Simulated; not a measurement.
System: EuSi3Rh, space group I4mm.

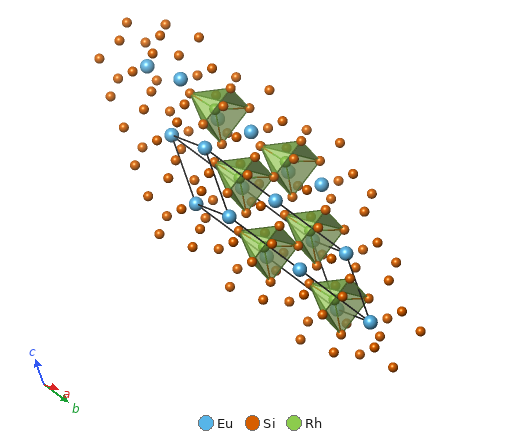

The structure (europium blue, silicon orange, rhodium green). 1×1×2 cells are drawn. Some periodic images of atoms are drawn too.

```xyz
10
Lattice="-2.1054 2.1054 4.9425 4.2108 -4.2108 9.8850 2.1054 2.1054 -4.9425" Properties=species:S:1:pos:R:3 pbc="T T T"
Eu    0.0000    0.0000    0.0257
Eu    2.1054   -2.1054    4.9681
Si    0.0000    0.0000    4.0930
Si    2.1054   -2.1054    9.0355
Si    2.1054    0.0000    2.6032
Si    4.2108   -2.1054    7.5457
Si    0.0000    2.1054    2.6032
Si    2.1054    0.0000    7.5457
Rh    0.0000    0.0000    6.4711
Rh    2.1054   -2.1054   11.4136
```

Method: PBE with U = 6 eV on Eu f; plane-wave spin-polarised DFT, collinear, PAW, self-consistent single point; PAW set soft_1. Run with cutoff 420 eV, 10×5×10 k-mesh, Fermi-Dirac occupations, smearing width 0.05 eV, search for lower states off, initial order antiferro q=(0,1/2,0) +-, supercell matrix ([1, 0, 0], [0, 2, 0], [0, 0, 1]), start orbitals atoms, PAW set soft 1, starting moments 7 -7 0 0 0 0 0 0 0 0 μB. Functional: PBE with U = 6 eV on Eu f. The cell is a computed entry of a database, at its computed volume; whether it is the phase that this substance takes at low temperature was not checked, so the results belong to this structure alone. The program's own search for lower states was off in the run that this rests on. The 4f shell is half filled, so it carries no orbital moment to first order.

**Question.** Give the site moment at this level of theory.

By Hund's rule a half-filled 4f shell holds seven parallel spins, so Eu carries about 7 μB. Opposed moments of equal size cancel, so the cell has no net moment. Symmetry leaves 5 kinds of site among the 10 atoms, and equivalent atoms carry values of equal size. Of the site moment by atom, the largest in size is 6.84 μB, on Eu1.

Site moment by atom:

| atom | site moment (μB) |
| --- | --- |
| Eu1 | 6.84 |
| Eu2 | -6.84 |
| Si3 | 0.00 |
| Si4 | 0.00 |
| Si5 | 0.00 |
| Si6 | 0.00 |
| Si7 | 0.00 |
| Si8 | 0.00 |
| Rh9 | 0.00 |
| Rh10 | 0.00 |

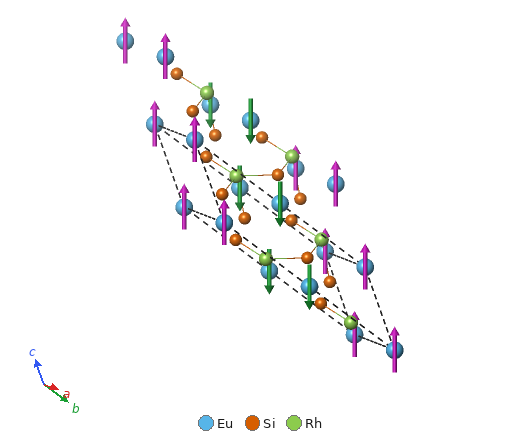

Site moment as arrows, the longest 6.84 μB. Up and down stand for the sign. Arrows give size and sign along the axis of quantisation, drawn up and down the page. The two directions have two colours. 1×1×2 cells are drawn.

The run (SCF, PBE+U, spin-polarised, EuSi3Rh, 10 atoms, k-mesh 10×5×10, cutoff 420 eV) took 54 s on 4 threads of AMD EPYC 7B13 (Zen 3), shared host.

[Logs and program files are shortened in this print: banners, set-up blocks, solver, clock and traceback lines can be left out without a mark of their own.]

[Logs are printed without paths, hosts, clocks, repeated set-up lines and the standing remarks that a program may print on its own settings, such as how far it seeks lower states.]

[Hosts, paths, dates, database ids (printed as entryN), source tags and the programs' standing remarks are cut or masked in the printed files.]

[Where a cell is said to come from a database of computed structures, the database is the Materials Project.]
